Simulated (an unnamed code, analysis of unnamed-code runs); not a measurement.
# ThGeO4 (I4_1/amd): does an added electron stay on Th?

Question: does an added electron stay on the Th atom where it is started in ThGeO4 (I4_1/amd), and if so, how high is the barrier for a hop to another Th site nearby? Model: a cell of 48 host atoms.

Main program and level: unnamed code; plane-wave PAW DFT, PBEsol+U; relaxation of all atoms of a supercell at fixed charge in a uniform background; PAW set soft_1.

**1. Set-up**

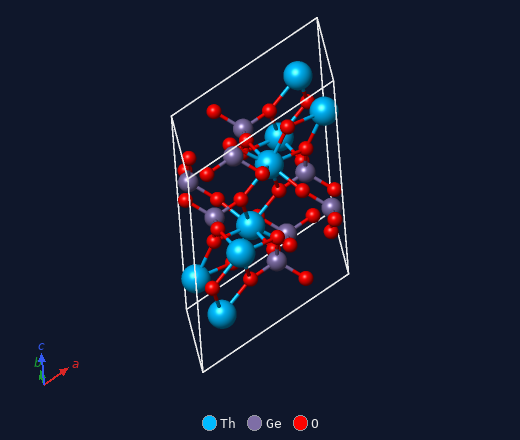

The starting structure, seen slightly off an axis (thorium blue, germanium purple, oxygen red).

The cell holds 48 atoms: 8 Th, 8 Ge and 32 O. Cell: a = 9.749 Å, b = 9.749 Å, c = 10.236 Å, α = 58.3°, β = 58.3°, γ = 63.3°. It derives from ThGeO4 (space group I4_1/amd). Nearest the centre at fractional (0.188, 0.438, 0.562): O30 at 1.37 Å, O41 at 1.37 Å, Th2 at 1.99 Å, Th5 at 1.99 Å, O48 at 2.95 Å, O21 at 2.95 Å, O26 at 2.95 Å, O33 at 2.95 Å.

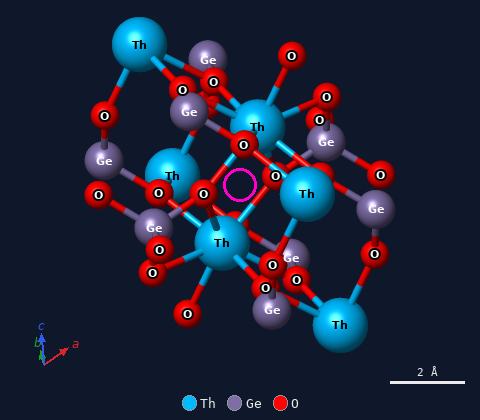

The atoms within 5 Å of the centre. A ring marks the centre wherever it is empty.

Hubbard terms: Th f 5.0 eV. They were chosen, not fitted, to curb self-interaction in the shells named, the trial site's among them. The two sites are Th2 and Th5. The cell's shortest repeat is 9.7 Å.

**2. The cell without the carrier**

The neutral cell is relaxed first, from small random displacements, so that bond lengths and moments with the carrier can be set beside those of a relaxed cell without it.

Contents of neutral.relax/input.yaml:

```yaml
crystal:
  lattice:
    - [0.0, 7.23800447, 6.53085075]
    - [7.23800447, 0.0, 6.53085075]
    - [7.23800447, 7.23800447, 0.0]
  atoms:
    - { symbol: Th, position: [0.0, 0.0, 0.5] }
    - { symbol: Th, position: [0.25, 0.25, 0.75] }
    - { symbol: Th, position: [0.5, 0.5, 0.0] }
    - { symbol: Th, position: [0.75, 0.75, 0.25] }
    - { symbol: Th, position: [0.125, 0.625, 0.375] }
    - { symbol: Th, position: [0.375, 0.875, 0.625] }
    - { symbol: Th, position: [0.625, 0.125, 0.875] }
    - { symbol: Th, position: [0.875, 0.375, 0.125] }
    - { symbol: Ge, position: [0.125, 0.625, 0.875] }
    - { symbol: Ge, position: [0.375, 0.875, 0.125] }
    - { symbol: Ge, position: [0.625, 0.125, 0.375] }
    - { symbol: Ge, position: [0.875, 0.375, 0.625] }
    - { symbol: Ge, position: [0.0, 0.0, 0.0] }
    - { symbol: Ge, position: [0.25, 0.25, 0.25] }
    - { symbol: Ge, position: [0.5, 0.5, 0.5] }
    - { symbol: Ge, position: [0.75, 0.75, 0.75] }
    - { symbol: O, position: [0.001803, 0.819163, 0.180837] }
    - { symbol: O, position: [0.251803, 0.069163, 0.430837] }
    - { symbol: O, position: [0.501803, 0.319163, 0.680837] }
    - { symbol: O, position: [0.751803, 0.569163, 0.930837] }
    - { symbol: O, position: [0.126803, 0.444163, 0.873197] }
    - { symbol: O, position: [0.376803, 0.694163, 0.123197] }
    - { symbol: O, position: [0.626803, 0.944163, 0.373197] }
    - { symbol: O, position: [0.876803, 0.194163, 0.623197] }
    - { symbol: O, position: [0.194163, 0.876803, 0.305837] }
    - { symbol: O, position: [0.444163, 0.126803, 0.555837] }
    - { symbol: O, position: [0.694163, 0.376803, 0.805837] }
    - { symbol: O, position: [0.944163, 0.626803, 0.055837] }
    - { symbol: O, position: [0.069163, 0.251803, 0.248197] }
    - { symbol: O, position: [0.319163, 0.501803, 0.498197] }
    - { symbol: O, position: [0.569163, 0.751803, 0.748197] }
    - { symbol: O, position: [0.819163, 0.001803, 0.998197] }
    - { symbol: O, position: [0.248197, 0.430837, 0.251803] }
    - { symbol: O, position: [0.498197, 0.680837, 0.501803] }
    - { symbol: O, position: [0.748197, 0.930837, 0.751803] }
    - { symbol: O, position: [0.998197, 0.180837, 0.001803] }
    - { symbol: O, position: [0.123197, 0.805837, 0.694163] }
    - { symbol: O, position: [0.373197, 0.055837, 0.944163] }
    - { symbol: O, position: [0.623197, 0.305837, 0.194163] }
    - { symbol: O, position: [0.873197, 0.555837, 0.444163] }
    - { symbol: O, position: [0.055837, 0.373197, 0.626803] }
    - { symbol: O, position: [0.305837, 0.623197, 0.876803] }
    - { symbol: O, position: [0.555837, 0.873197, 0.126803] }
    - { symbol: O, position: [0.805837, 0.123197, 0.376803] }
    - { symbol: O, position: [0.180837, 0.998197, 0.819163] }
    - { symbol: O, position: [0.430837, 0.248197, 0.069163] }
    - { symbol: O, position: [0.680837, 0.498197, 0.319163] }
    - { symbol: O, position: [0.930837, 0.748197, 0.569163] }
basis:
  ecutwfc: 420
  xc_grid: 2
hamiltonian:
  xc: pbesol
  hubbard:
    sites: [{ species: Th, l: f, u_eff: 5.0 }]
    projectors: ortho-atomic
  pseudopotentials: { kind: paw, paw: { folder: soft_1 }, xc_functional: pbe }
kpoints:
  mp_grid: { grid: [1, 1, 1] }
scf:
  occupations: { method: fermi_dirac, width: 0.01 }
  max_iter: 120
  lower_state_search: "off"
output:
  forces: true
relax:
  f_tol: 0.02
  max_steps: 70
  random_displacement: { amplitude: 0.04, seed: 3236 }
checkpoint:
  write: "../neutral.relax.run"
  compress: false
  write_wavefunctions: true
  write_every: 100000
```

The run is started by

```sh
$ dft run input.yaml --threads 32 --pin off --max-ram 84787MiB --backend cuda --events-out ev --progress --plain --runs-dir out --max-vram 78GiB
```

Numbers of over 12 decimals in the logs are rounded to 6 here.

What it wrote:

```text
[... repeated set-up lines and file paths are left out, and long positions are rounded to six places ...]
Engine: dft, aarch64-unknown-linux-gnu
Pseudopotentials: kind: paw
Pseudopotential: Th, paw, valence charge 12, recommended cutoff 420 eV (normal), soft_1/Th.paw
Pseudopotential: Ge, paw, valence charge 14, recommended cutoff 420 eV (normal), soft_1/Ge.paw
Pseudopotential: O, paw, valence charge 6, recommended cutoff 420 eV (normal), soft_1/O.paw
Functional definition: PBEsol
  exchange = pbesol_x
  correlation = pbesol_c
[...]
Crystal: 48 atoms, lattice volume = 684.286 Å³
Basis set: ecut = 420 eV, 13357 PW (Γ), exchange–correlation on 144×144×144 points (8 copies of the dense FFT grid, shifted against one another)
Bands: 248, of which v1, the nominal top of the filled ones, is band 200 counted from 1 (199 counted from 0)
Symmetry: 1 space group operations
k-points: 1
Non-local potential: Th, projectors of the file, l = 0: 3, l = 1: 2, l = 2: 2, l = 3: 3
Non-local potential: Ge, projectors of the file, l = 0: 2, l = 1: 2, l = 2: 3, l = 3: 1
Non-local potential: O, projectors of the file, l = 0: 2, l = 1: 2, l = 2: 1
PAW form: soft (Blöchl's): semilocal exchange-correlation on the pseudo side does not see the compensation charge
PAW frozen core: Th, regenerated for the run's functional, and the local potential with it (the file was generated under x = pbe(κ = 0.804, μ = 0.219515), c = pbe(β = 0.066725))
PAW frozen core: Ge, regenerated for the run's functional, and the local potential with it (the file was generated under x = pbe(κ = 0.804, μ = 0.219515), c = pbe(β = 0.066725))
[...]
Harris-Foulkes:  -156510.541711 eV  (|F-HF|=1.94e-8)
Internal energy: -156510.541711 eV  (E = F + TS)
E sigma→0 (E₀):  -156510.541711 eV
Fermi energy:    9.813162 eV
--- Per-component energies (eV) ---
  E_band       = -1549.521084
  E_kinetic    = 7930.798954
  E_local      = -34765.640226  (includes V_loc(G=0)·N_el)
  E_nonlocal   = 4679.379156
  E_hartree    = 14828.868708
  E_xc         = -7586.666068
  E_vxc        = -4863.931657  (∫ρ·V_xc dr)
  E_hubbard    = 9.811211  (on-site DFT+U / exact-exchange correction)
  E_vhub       = 9.401220  (the Hubbard potential's part of the band-sum identity)
  E_paw        = -114232.171496  (= ΣΔE_a)
  E_vpaw       = -4197.304630  (= ΣTr[D̂ρ^β])
  E_aug_tail   = 0.024600  (compensation charges beyond the density's cutoff)
  E_ewald      = -27384.516118
  E_core_change = 9.569570  (= ΣΔE_core)
  E_smearing   = -0.000000  (= −TS)
  E_closure    = 0.000000  (closes the sum)
  Σ components = -156510.541711   (vs F -156510.541711, Δ=0.00e0)
--- Forces (eV/Å), atoms counted from 1 ---
  atom   1  Th    -0.01063431    -0.00460906     0.00674231
  atom   2  Th    -0.00508253    -0.00705190     0.00391712
  [... 2 atoms left out ...]
  atom   5  Th    -0.00547872    -0.00296797     0.00200475
  [... 1 atom left out ...]
  [... 42 more lines of this table ...]
  max |Σ_I F_I| component: 1.76e-4 eV/Å
--- Band table (eV) ---
  k-point 0: bands = ["-29.4498", "-29.4191", "-29.4189", "-29.4185", "-29.4184", "-29.4177", "-29.4172", "-29.3850", "-15.4121", [... rest cut ...]
Occupation matrices written to <dir>
--- Relaxed structure (4 steps of the walk, 4 accepted, 0 SCFs on fresh bases) ---
  F+E_penalty+E_count = -156510.54171075 eV   max|allowed force component| = 1.064e-2 eV/Å
  atoms:
    - { symbol: Th, position: [-0.000362, 8.373224575763835e-5, 0.500074] }
    - { symbol: Th, position: [0.249816, 0.249811, 0.750326] }
    [... 2 atoms left out ...]
    - { symbol: Th, position: [0.124852, 0.624930, 0.375127] }
    [... 1 atom left out ...]
  [... 42 more lines of this table ...]
[key lines of the parts left out:]
SCF converged after 5 iterations
Free energy (F): -156510.541711 eV
```

Wall time 2.8 s (1 × NVIDIA GB200 with 32 threads of Arm Neoverse V2, shared host); peak memory 1.2 GiB; 11 s of CPU time.

The largest displacement from an ideal site is 0.012 Å.

**3. The electron on the first site**

The nearest neighbour or neighbours of the site start displaced and the site's starting moment is changed by the carrier's spin, since a carrier doesn't trap itself in the undistorted lattice.

Contents of A.relax/input.yaml:

```yaml
crystal:
  lattice:
    - [0.0, 7.23800447, 6.53085075]
    - [7.23800447, 0.0, 6.53085075]
    - [7.23800447, 7.23800447, 0.0]
  atoms:
    - { symbol: Th, position: [-0.000362, 8.4e-05, 0.500074] }
    - { symbol: Th, position: [0.249816, 0.249811, 0.750326], spin: 1.0 }
    - { symbol: Th, position: [0.499653, 0.50016, -8.9e-05] }
    - { symbol: Th, position: [0.749697, 0.749931, 0.250258] }
    - { symbol: Th, position: [0.124852, 0.62493, 0.375127] }
    - { symbol: Th, position: [0.374617, 0.875105, 0.624965] }
    - { symbol: Th, position: [0.624859, 0.125035, 0.875126] }
    - { symbol: Th, position: [0.874558, 0.375103, 0.125019] }
    - { symbol: Ge, position: [0.124599, 0.625006, 0.87508] }
    - { symbol: Ge, position: [0.374852, 0.874957, 0.125248] }
    - { symbol: Ge, position: [0.624623, 0.125184, 0.374998] }
    - { symbol: Ge, position: [0.874992, 0.374927, 0.625045] }
    - { symbol: Ge, position: [-9.2e-05, -0.000198, 0.000161] }
    - { symbol: Ge, position: [0.249662, 0.250142, 0.24981] }
    - { symbol: Ge, position: [0.499585, 0.499971, 0.500192] }
    - { symbol: Ge, position: [0.749692, 0.750142, 0.749927] }
    - { symbol: O, position: [0.001878, 0.819844, 0.179953] }
    - { symbol: O, position: [0.251816, 0.070176, 0.429619] }
    - { symbol: O, position: [0.513982, 0.323443, 0.676496] }
    - { symbol: O, position: [0.751933, 0.569966, 0.929504] }
    - { symbol: O, position: [0.120442, 0.454932, 0.879473] }
    - { symbol: O, position: [0.377152, 0.694873, 0.12338] }
    - { symbol: O, position: [0.626753, 0.945211, 0.373082] }
    - { symbol: O, position: [0.877031, 0.194955, 0.623221] }
    - { symbol: O, position: [0.194811, 0.876971, 0.304955] }
    - { symbol: O, position: [0.454636, 0.120951, 0.544883] }
    - { symbol: O, position: [0.695152, 0.376964, 0.804901] }
    - { symbol: O, position: [0.944688, 0.627007, 0.05492] }
    - { symbol: O, position: [0.069832, 0.251946, 0.247918] }
    - { symbol: O, position: [0.322952, 0.514234, 0.486406] }
    - { symbol: O, position: [0.569667, 0.752355, 0.748088] }
    - { symbol: O, position: [0.820059, 0.001859, 0.998099] }
    - { symbol: O, position: [0.247795, 0.430032, 0.251679] }
    - { symbol: O, position: [0.497786, 0.679758, 0.502181] }
    - { symbol: O, position: [0.748015, 0.929722, 0.752198] }
    - { symbol: O, position: [0.985947, 0.176108, 0.014364] }
    - { symbol: O, position: [0.122776, 0.804772, 0.695067] }
    - { symbol: O, position: [0.379307, 0.044696, 0.955072] }
    - { symbol: O, position: [0.62278, 0.304863, 0.19493] }
    - { symbol: O, position: [0.872923, 0.554688, 0.445122] }
    - { symbol: O, position: [0.045025, 0.379249, 0.620589] }
    - { symbol: O, position: [0.304595, 0.623033, 0.876883] }
    - { symbol: O, position: [0.554448, 0.873452, 0.127353] }
    - { symbol: O, position: [0.804334, 0.123493, 0.37706] }
    - { symbol: O, position: [0.176335, 0.985631, 0.823752] }
    - { symbol: O, position: [0.429468, 0.248294, 0.069834] }
    - { symbol: O, position: [0.67914, 0.498301, 0.320032] }
    - { symbol: O, position: [0.929419, 0.748374, 0.569851] }
total_charge: -1
basis:
  ecutwfc: 420
  xc_grid: 2
hamiltonian:
  xc: pbesol
  hubbard:
    sites: [{ species: Th, l: f, u_eff: 5.0 }]
    projectors: ortho-atomic
  pseudopotentials: { kind: paw, paw: { folder: soft_1 }, xc_functional: pbe }
kpoints:
  mp_grid: { grid: [1, 1, 1] }
magnetization:
  spin_polarized: true
  initial_magnetization: 1
  spin_locking: { lock_magnetization: hard }
scf:
  occupations: { method: fermi_dirac, width: 0.01 }
  max_iter: 120
  lower_state_search: "off"
output:
  forces: true
relax:
  f_tol: 0.015
  max_steps: 70
  escape_saddle: false
checkpoint:
  write: "../A.relax.run"
  compress: false
  write_wavefunctions: true
  write_every: 100000
```

What it wrote:

```text
[...]
Crystal: 48 atoms, lattice volume = 684.286 Å³
Basis set: ecut = 420 eV, 13357 PW (Γ), exchange–correlation on 144×144×144 points (8 copies of the dense FFT grid, shifted against one another)
Bands: 249, of which v1, the nominal top of the filled ones, is band 201 counted from 1 (200 counted from 0)
[... 1 set-up line as in the run before ...]
[...]
k-points: 1
[...]
Starting moments: Σ|m| = 1 μB on 1 of 48 sites
[...]
SCF iter   1: F=—  HF=-156503.041354 eV  |Δ(HF+E_count)|=         —  Δρ=3.16e-2 (↑3.04e-2 ↓3.16e-2)  dr2=2.88e1  dr2_m=1.09e-1  M=1.000 μB ∫|m|=1.096 μB  Hψ=2275
[...]
spin=Collinear: Resta preconditioning applied to the charge; magnetization (m = ρ↑ − ρ↓) channel mixes plain (no charge-response kernel on spin).
SCF iter   2: F=—  HF=-156499.514143 eV  |Δ(HF+E_count)|=    3.53e0  Δρ=2.20e-2 (↑2.08e-2 ↓2.20e-2)  dr2=1.30e1  dr2_m=6.24e-2  M=1.000 μB ∫|m|=1.094 μB  Hψ=791
[...]
SCF iter  10: F=-156497.146111 eV  HF=-156497.146111 eV  |Δ(HF+E_count)|=   1.60e-6  Δρ=5.13e-6 (↑5.13e-6 ↓5.06e-6)  dr2=6.60e-7  dr2_m=7.27e-10  M=1.000 μB ∫|m|=1.111 μB  Hψ=1533
SCF 1 converged in 10 iterations: F = -156497.146111 eV  dr2 = 6.60e-7
[...]
relax step   1: F+E_penalty+E_count = -156497.14611067 eV  Δ(F+E_penalty+E_count) = +0.000e0 eV  max|allowed force component| = 4.349e0 eV/Å  Δτ_max = 0.0000 Å  (10 SCF iters, dr2 threshold 5.63e-6 eV, accepted)
[...]
relax step   2: F+E_penalty+E_count = -156498.18811562 eV  Δ(F+E_penalty+E_count) = -1.042e0 eV  max|allowed force component| = 9.853e-1 eV/Å  Δτ_max = 0.1992 Å  (6 SCF iters, dr2 threshold 1.00e-4 eV, accepted)
relax step   3: F+E_penalty+E_count = -156498.71250360 eV  Δ(F+E_penalty+E_count) = -5.244e-1 eV  max|allowed force component| = 6.253e-1 eV/Å  Δτ_max = 0.0783 Å  (7 SCF iters, dr2 threshold 6.07e-5 eV, accepted)
relax step   4: F+E_penalty+E_count = -156498.77952731 eV  Δ(F+E_penalty+E_count) = -6.702e-2 eV  max|allowed force component| = 9.875e-3 eV/Å  Δτ_max = 0.0266 Å  (5 SCF iters, dr2 threshold 2.44e-5 eV, accepted)
[...]
SCF iter   1: F=—  HF=-156498.779544 eV  |Δ(HF+E_count)|=         —  Δρ=3.30e-5 (↑3.30e-5 ↓3.23e-5)  dr2=2.40e-5  dr2_m=1.07e-8  M=1.000 μB ∫|m|=1.115 μB  Hψ=1388
[...]
SCF iter   2: F=—  HF=-156498.779540 eV  |Δ(HF+E_count)|=   4.27e-6  Δρ=1.35e-5 (↑1.35e-5 ↓1.33e-5)  dr2=5.25e-6  dr2_m=3.19e-9  M=1.000 μB ∫|m|=1.115 μB  Hψ=605
[...]
SCF iter   5: F=-156498.779541 eV  HF=-156498.779541 eV  |Δ(HF+E_count)|=   9.05e-9  Δρ=5.97e-7 (↑5.97e-7 ↓5.92e-7)  dr2=7.65e-9  dr2_m=1.08e-11  M=1.000 μB ∫|m|=1.115 μB  Hψ=1446
SCF 5 converged in 5 iterations: F = -156498.779541 eV  dr2 = 7.65e-9
relax step   5: F+E_penalty+E_count = -156498.77954050 eV  Δ(F+E_penalty+E_count) = -1.319e-5 eV  max|allowed force component| = 8.715e-3 eV/Å  Δτ_max = 0.0000 Å  (5 SCF iters, accepted)
[...]
NSCF: frozen V_eff on 1 k-points
[...]
SCF converged after 5 iterations
Magnetization: 1.0000 μB (201.0000 up, 200.0000 down)
Absolute magnetization: 1.0791 μB (∫|ρ↑−ρ↓|, with the PAW one-centre terms)
[...]
Per-site moments (μB) at R_I (Å): [(0.00504542, 0.968720), (0.00503059, 0.968551), (0.00504512, 0.968708), [... 6 left out ...]
Free energy (F): -156498.779541 eV
[...]
Internal energy: -156498.779541 eV  (E = F + TS)
E sigma→0 (E₀):  -156498.779541 eV
Fermi energy:    11.734243 (↑ 12.389418, ↓ 9.793243) eV
[...]
--- Forces (eV/Å), atoms counted from 1 ---
  atom   1  Th    -0.00027786     0.00047391     0.00000243
  atom   2  Th    -0.00033199    -0.00078334     0.00002707
  [... 2 atoms left out ...]
  atom   5  Th    -0.00024518     0.00561185    -0.00701519
  [... 1 atom left out ...]
  [... 42 more lines of this table ...]
  max |Σ_I F_I| component: 1.27e-6 eV/Å
--- Band table (eV) ---
[...]
Occupation matrices written to <dir>
--- Relaxed structure (5 steps of the walk, 5 accepted, 0 SCFs on fresh bases) ---
  F+E_penalty+E_count = -156498.77954050 eV   max|allowed force component| = 8.715e-3 eV/Å
  atoms:
    - { symbol: Th, position: [-0.000270, 3.856917699777115e-5, 0.500013] }
    - { symbol: Th, position: [0.249788, 0.249980, 0.750082] }
    [... 2 atoms left out ...]
    - { symbol: Th, position: [0.124849, 0.625029, 0.375022] }
    [... 1 atom left out ...]
  [... 42 more lines of this table ...]
```

Elapsed: 5 s, on 1 × NVIDIA GB200 with 32 threads; peak memory 1.3 GiB.

Relaxation path:

| step | energy less that of the first step (eV) | largest force component (eV/Å) |
| --- | --- | --- |
| 1 | 0.0000 | 4.3487 |
| 2 | -1.0420 | 0.9853 |
| 3 | -1.5664 | 0.6253 |
| 4 | -1.6334 | 0.0099 |
| 5 | -1.6334 | 0.0087 |

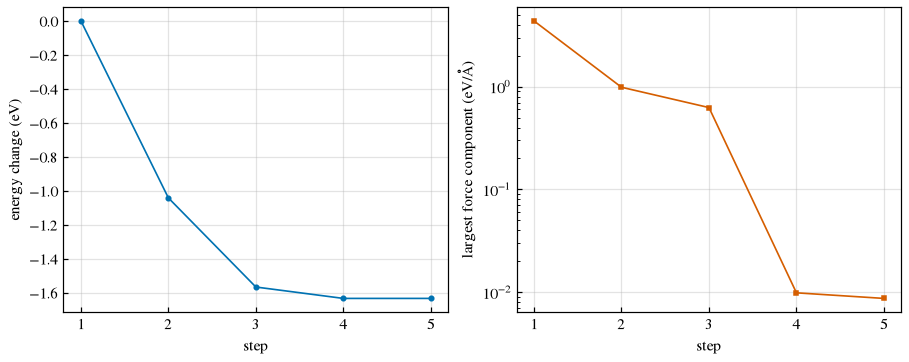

Energy and largest force along the relaxation.

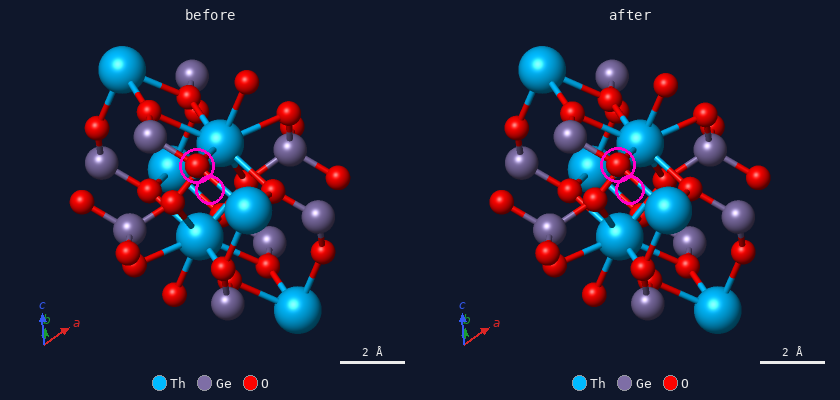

Before and after: the atoms that start within 5 Å of the centre. O45, which moves most, is ringed if it is among them. A ring with no atom in it marks the empty centre.

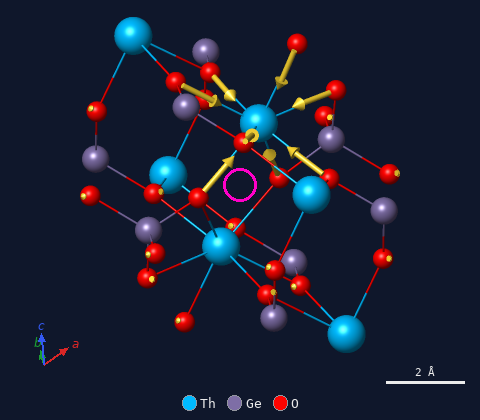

Displacements in the relaxation near the centre, exaggerated; the longest in the cell stands for 0.13 Å. A ring marks the centre wherever it is empty.

The atoms that moved most (Å):

| atom | dx | dy | dz | length |
| --- | --- | --- | --- | --- |
| O45 | 0.064 | -0.002 | 0.113 | 0.130 |
| O19 | 0.000 | -0.064 | -0.112 | 0.129 |
| O36 | -0.062 | -0.003 | 0.112 | 0.128 |
| O30 | -0.004 | 0.063 | -0.110 | 0.127 |
| O38 | 0.001 | -0.119 | 0.034 | 0.124 |
| O21 | -0.117 | -0.001 | -0.034 | 0.122 |
| O26 | 0.117 | 0.001 | -0.035 | 0.122 |
| O41 | 0.002 | 0.117 | 0.033 | 0.121 |

The moves above count from the input, in which the site's nearest neighbours were already displaced; the distances below compare with the cell without the carrier.

Distances from Th2 without and with the electron:

| atom | without (Å) | with (Å) |
| --- | --- | --- |
| O21 | 2.35 | 2.35 |
| O38 | 2.35 | 2.35 |
| O26 | 2.35 | 2.35 |
| O41 | 2.35 | 2.35 |
| O19 | 2.48 | 2.47 |
| O36 | 2.48 | 2.47 |
| O45 | 2.48 | 2.47 |
| O30 | 2.48 | 2.47 |

The largest changes of the moments are 0.01 μB on Ge16, 0.01 μB on Ge15 and 0.01 μB on Ge14. The carrier did not stay on the chosen site.

**4. Summary of results**

| Quantity | Value |
| --- | --- |
| carrier trapped on the chosen site | no |
| size of the moment change on that site | 0.01 μB |

In words: With PBEsol+U (5 eV) (Th f 5.0 eV) the electron does not stay on the chosen Th atom: it is spread over more than 30 atoms in effect, so no hop between such sites was computed. The search for lower electronic states was switched off. Another U, a hybrid or another start may give another answer. Limits: sampling at the zone centre alone can move energies of charged and open-shell states by tenths of an eV or more in cells of this size; gap and trapping depend on the U chosen (Th f 5.0 eV); spin–orbit coupling, which can matter with heavy atoms, is left out.

[Logs are printed without paths, hosts, clocks, repeated set-up lines and the standing remarks that a program may print on its own settings, such as how far it seeks lower states.]

[Hosts, paths, dates, database ids (printed as entryN), source tags and the programs' standing remarks are cut or masked in the printed files.]
